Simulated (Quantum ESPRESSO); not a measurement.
# E(q) of MnPd from supercells, part 2 of 2

Wanted: E(q) of MnPd at simple fractions of a reciprocal vector.

Quantum ESPRESSO 7.5; LDA; plane waves with GBRV 1.5 LDA potentials, no spin-orbit coupling, flat spiral in a supercell.

So far: Set-up; Parallel moments, one cell; One turn in 2 cells along the input cell's c; One turn in 3 cells along the input cell's c.

## Step 4: One turn in 3 cells along the input cell's c (continued)

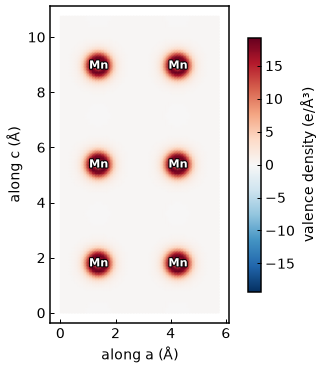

Valence density in the ac plane at fractional y = 0.000, with atoms of Mn within 0.2 Å of it. It is the smooth field of the valence electrons, not physical close to the nuclei. The map starts off the cell's origin, so that atoms lie inside it.

## Step 5: One turn in 4 cells along the input cell's c

Neighbouring cells are turned by 90° in the xy plane; the cell holds 8 atoms.

The input, pw.in:

```
&CONTROL
  calculation = 'scf'
  prefix = 'pwscf'
  outdir = './tmp'
  pseudo_dir = './pseudo'
  disk_io = 'nowf'
/
&SYSTEM
  ibrav = 0
  celldm(1) = 8
  nat = 8
  ntyp = 8
  ecutwfc = 34
  ecutrho = 238
  nbnd = 154
  occupations = 'smearing'
  smearing = 'fd'
  degauss = 0.00367493
  noncolin = .true.
  starting_magnetization(1) = 0.2333
  angle1(1) = 90
  angle2(1) = 0
  starting_magnetization(2) = 0.2333
  angle1(2) = 90
  angle2(2) = 90
  starting_magnetization(3) = 0.2333
  angle1(3) = 90
  angle2(3) = 180
  starting_magnetization(4) = 0.2333
  angle1(4) = 90
  angle2(4) = -90
  starting_magnetization(5) = 0
  starting_magnetization(6) = 0
  starting_magnetization(7) = 0
  starting_magnetization(8) = 0
/
&ELECTRONS
  conv_thr = 1.6d-08
  electron_maxstep = 150
  mixing_beta = 0.3
/
ATOMIC_SPECIES
Mn1    54.9380 mn_lda_v1.5.uspp.F.UPF
Mn2    54.9380 mn_lda_v1.5.uspp.F.UPF
Mn3    54.9380 mn_lda_v1.5.uspp.F.UPF
Mn4    54.9380 mn_lda_v1.5.uspp.F.UPF
Pd1   106.4200 pd_lda_v1.4.uspp.F.UPF
Pd2   106.4200 pd_lda_v1.4.uspp.F.UPF
Pd3   106.4200 pd_lda_v1.4.uspp.F.UPF
Pd4   106.4200 pd_lda_v1.4.uspp.F.UPF
CELL_PARAMETERS alat
   0.6795927575685    0.0000000000000    0.0000000000000
   0.0000000000000    0.6795927575685    0.0000000000000
   0.0000000000000    0.0000000000000    3.3873340783917
ATOMIC_POSITIONS crystal
Mn1     0.0000000000    0.0000000000    0.0000000000
Mn2     0.0000000000    0.0000000000    0.2500000000
Mn3     0.0000000000    0.0000000000    0.5000000000
Mn4     0.0000000000    0.0000000000    0.7500000000
Pd1     0.5000000000    0.5000000000    0.1250000000
Pd2     0.5000000000    0.5000000000    0.3750000000
Pd3     0.5000000000    0.5000000000    0.6250000000
Pd4     0.5000000000    0.5000000000    0.8750000000
K_POINTS automatic
6 6 3 0 0 0
```

Started as:

```
$ OMP_NUM_THREADS=1 mpirun -n 4 pw.x -nk 4 -in pw.in > pw.out
```

What it wrote:

```text
     [... lines left out ...]
Program PWSCF v.7.5 starts
     [... lines left out ...]
     number of atoms/cell      =            8
     [... lines left out ...]
     number of electrons       =       124.00
     number of Kohn-Sham states=          154
     kinetic-energy cutoff     =      34.0000  Ry
     charge density cutoff     =     238.0000  Ry
     scf convergence threshold =      1.6E-08
     [... lines left out ...]
     Noncollinear calculation without spin-orbit
     [... lines left out ...]
      2 Sym. Ops. (no inversion) found
     [... lines left out ...]
     number of k points=    72  Fermi-Dirac smearing, width (Ry)=  0.0037
     [... lines left out ...]
     iteration # 24     ecut=    34.00 Ry     beta= 0.30
     [... lines left out ...]
     atom number    1 relative position :    0.0000   0.0000   0.0000
     [... lines left out ...]
     magnetization :          3.733346   -0.000273    0.000000
     [... lines left out ...]
     atom number    2 relative position :    0.0000   0.0000   0.8468
[...]
magnetization :         -0.000192    3.733362    0.000000
[...]
atom number    3 relative position :    0.0000   0.0000   1.6937
[...]
magnetization :         -3.733275    0.000121   -0.000000
[...]
atom number    4 relative position :    0.0000   0.0000   2.5405
[...]
magnetization :          0.000243   -3.733349    0.000000
     [... lines left out ...]
     atom number    5 relative position :    0.3398   0.3398   0.4234
     [... lines left out ...]
     magnetization :          0.180900    0.180896    0.000000
     [... lines left out ...]
     atom number    6 relative position :    0.3398   0.3398   1.2703
     [... lines left out ...]
     magnetization :         -0.180914    0.180914   -0.000000
     [... lines left out ...]
     atom number    7 relative position :    0.3398   0.3398   2.1171
     [... lines left out ...]
     magnetization :         -0.180896   -0.180905    0.000000
     [... lines left out ...]
     atom number    8 relative position :    0.3398   0.3398   2.9639
     [... lines left out ...]
     magnetization :          0.180919   -0.180921    0.000000
     [... lines left out ...]
     the Fermi energy is    16.5341 ev
!    total energy              =   -1639.87950812 Ry
     estimated scf accuracy    <          2.2E-09 Ry
     smearing contrib. (-TS)   =      -0.00396023 Ry
     [... lines left out ...]
     total magnetization       =     0.00    -0.00     0.00 Bohr mag/cell
     absolute magnetization    =    16.78 Bohr mag/cell
     convergence has been achieved in  24 iterations
```

It took 16 min on 4 MPI ranks of Arm Neoverse V1, shared host; peak memory 1.7 GiB.

Numbers from this step:

| Property | Result |
| --- | --- |
| smearing term TS | 0.05388 eV |
| magnetization | 0, 0, 0 μB |
| absolute magnetization | 16.78 μB |
| final state | non-collinear |
| largest moment | 3.733 μB |

## Step 6: The spirals together

Spirals:

```tsv
q along the reciprocal vector	energy less that at q = 0 (meV a seeded atom)	largest site moment (μB)	typed angles kept	CPU time (s)
0	0	3.775	yes	135.8
0.25	2.823	3.733	yes	3913
0.3333	8.645	3.73	yes	2337
0.5	23	3.71	yes	673.3
```

Energy less that at q = 0, self-consistent against path:

```tsv
path (Å⁻¹)	energy less that at q = 0, self-consistent (meV a seeded atom)
0.000	0
0.438	2.82
0.584	8.64
0.876	23.0
```

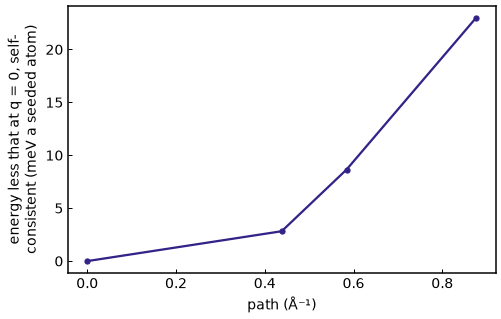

Energy less that at q = 0, self-consistent against path.

## Step 7: Outcome

| Property | Result |
| --- | --- |
| lowest point | q = 0 along c*, 0 meV a seeded atom |
| highest point | q = 0.5, 23.0 meV a seeded atom |

**Reading.** No spiral that was tried lies under the parallel state. The moment changes by 1.7 % between the spirals. The cell of 4 repeats took 29 times the CPU time of the single cell, though its mesh is shorter in proportion. Here c and c* are vectors of the cell in the input, which need not be the conventional cell, and only this direction was probed. The mesh is coarse, so differences of some ten meV can be noise in a metal. The cutoff lies under the 40 Ry that these files are usually run at.

[Logs and program files are shortened in this print: banners, set-up blocks, solver, clock and traceback lines can be left out without a mark of their own.]

[Logs are printed without paths, hosts, clocks, repeated set-up lines and the standing remarks that a program may print on its own settings, such as how far it seeks lower states.]

[Hosts, paths, dates, database ids (printed as entryN), source tags and the programs' standing remarks are cut or masked in the printed files.]

[Where a cell is said to come from a database of computed structures, the database is the Materials Project.]
